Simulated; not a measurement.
# Charge states of V_F in LiF

An F vacancy (V_F) in LiF (Fm3̄m), in a supercell of 54 atoms. The energies are HSE06 results of an electronic-structure code. Zero on the horizontal axis is the valence edge.

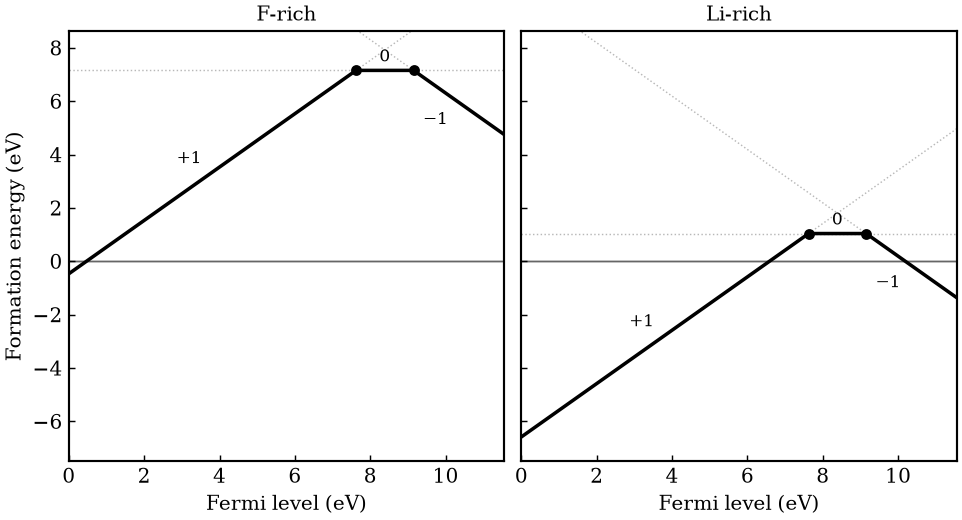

From the valence edge to the conduction edge the lowest charge state goes +1 → 0 → −1. The transition levels are ε(+1/0) = 7.62 eV and ε(0/−1) = 9.15 eV, counted from the valence edge. Going from F-rich to Li-rich conditions lowers all formation energies by 6.12 eV and leaves the transition levels where they are. Dotted lines continue the other charge states. Under F-rich and Li-rich conditions the energy falls below zero for some positions of the Fermi level, where the crystal would take up the defect by itself. Each limit is set by that element alone; where another compound of these elements is stable, the true range is narrower. Charge states from +1 to −1 were run. Charged states carry corrections for the periodic images and the potential's zero, of up to 0.50 eV. The gap is 11.55 eV in HSE06; for gaps this wide it too falls short as a rule.

Unless a measurement is named, the values are calculated.

Wall times in the study that this comes from, which may hold more runs than are used here, all on 4 threads of Arm Neoverse V1, shared host:

| run | level | formula | atoms | charge | k-mesh | cutoff | runs | wall time |
| --- | --- | --- | --- | --- | --- | --- | --- | --- |
| relaxation of atoms, from a saved state | HSE06 | Li27F26 | 53 | -1 | 1×1×1 | 420 eV | 1 | 30 s |
| relaxation of atoms, from a saved state | HSE06, spin-polarised | Li27F26 | 53 | 0 | 1×1×1 | 420 eV | 1 | 65 s |
| relaxation of atoms, from a saved state | HSE06 | Li27F26 | 53 | +1 | 1×1×1 | 420 eV | 1 | 49 s |
| SCF, from a saved state | HSE06 | Li27F26 | 53 | -1 | 1×1×1 | 420 eV | 2 | 24 to 75 s each |
| SCF and fields at the nuclei, from a saved state | HSE06, spin-polarised | Li27F26 | 53 | 0 | 1×1×1 | 420 eV | 1 | 58 s |
| SCF, from a saved state | HSE06 | Li27F26 | 53 | +1 | 1×1×1 | 420 eV | 2 | 21 to 74 s each |
| SCF and bands | HSE06 | LiF | 2 | 0 | 3×3×3 | 420 eV | 2 | 8.9 s to 2.5 min each |
| SCF, from a saved state | HSE06, spin-polarised | Li27F26 | 53 | 0 | 1×1×1 | 420 eV | 1 | 2.9 min |
| place-levels (post-processing) | HSE06 | Li27F26 | 53 | 0 | – | – | 1 | 0.18 s |

Each time is that of one step. Some steps read the files of earlier runs, which need not all be listed here.
